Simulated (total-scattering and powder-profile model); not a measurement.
# Reading crystallite size from peak widths: BaRh₂Ge₂

BaRh₂Ge₂, tetragonal, space group I4/mmm (No. 139); a = 4.185 Å and c = 12.329 Å (computed by DFT). The lines were simulated for Cu Kα₁ and Kα₂ radiation with everything equal but the crystallites: large ones, ones of 8 nm and 5 nm, and ones with a microstrain of 0.4 %. The left panel shows the shape that the simulation gives one line, without its neighbours; the right one shows the widths of all lines. All widths are those of the Kα₁ line alone; the Kα₂ line beside it widens the peak that is measured.

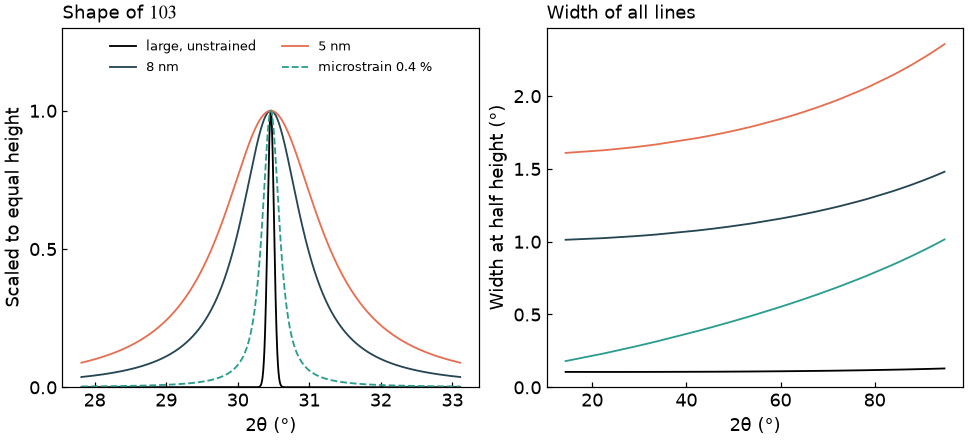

(103) at 30.5° is 0.105° wide for large, unstrained crystallites, which is the instrument's share, and 1.655° for crystallites of 5 nm. Scherrer's formula D = 0.9λ/(β cos θ), with the difference of 1.549° as β, gives 5.3 nm, close to the 5 nm put in. Microstrain, a spread of the lattice constants, broadens lines by 4ε tan θ and so acts most at high angles (0.179° to 1.015° wide over this range at 0.4 %), while the size broadens them by 1/cos θ, nearly evenly at low angles. That difference tells the two apart. Whether BaRh₂Ge₂ takes this structure at room conditions isn't tested here.
